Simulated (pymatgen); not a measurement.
# Sr₂MoO₄: X-ray powder diffraction

Sr₂MoO₄ is tetragonal, space group I4/mmm (No. 139). The X-ray powder pattern was calculated from the crystal structure from 5° to 110° for Co Kα₁ radiation (1.7890 Å) (kinematic theory, neutral, spherical atoms, B factors of 1.3 to 1.7 Å²). Lines under 1 % of the strongest are left out.

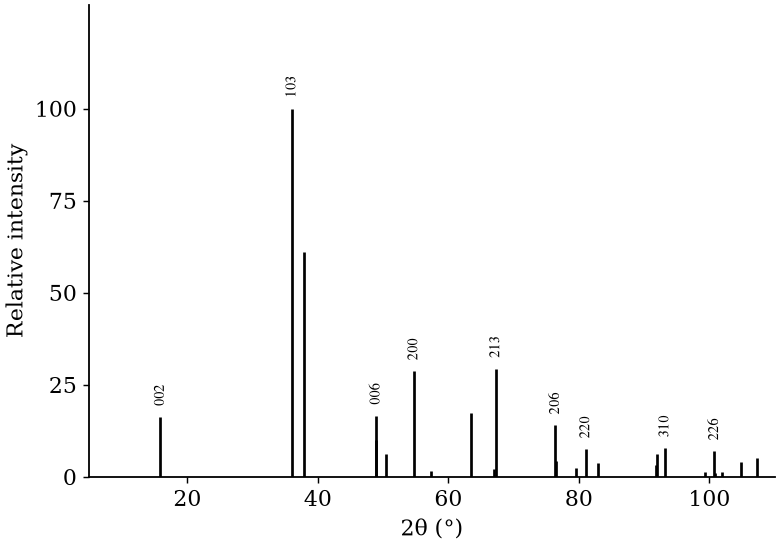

**Where would the line at 37.92° stand with Cu Kα radiation (1.54184 Å)?** The spacing stays at 2.753 Å, so sin θ = 1.54184 / (2 × 2.753) = 0.2800 and 2θ = 32.5°.

**Which spacing of lattice planes gives the strongest line?** d = λ / (2 sin θ) = 1.7890 / (2 × sin 18.010°) = 2.893 Å; the planes are (103).

**(110) stands at 37.92° and (006) at 48.90°. What are a and c of this tetragonal cell?** (110) gives a = d√(h² + k²) = 2.753 × 1.414 = 3.89 Å; (006) gives c = 6d = 6 × 2.161 = 12.97 Å.

Cost of the run (pymatgen, X-ray powder pattern, Sr2MoO4): 2.6 s of wall time on 1 thread of AMD EPYC 7R43 (Zen 3), shared host.
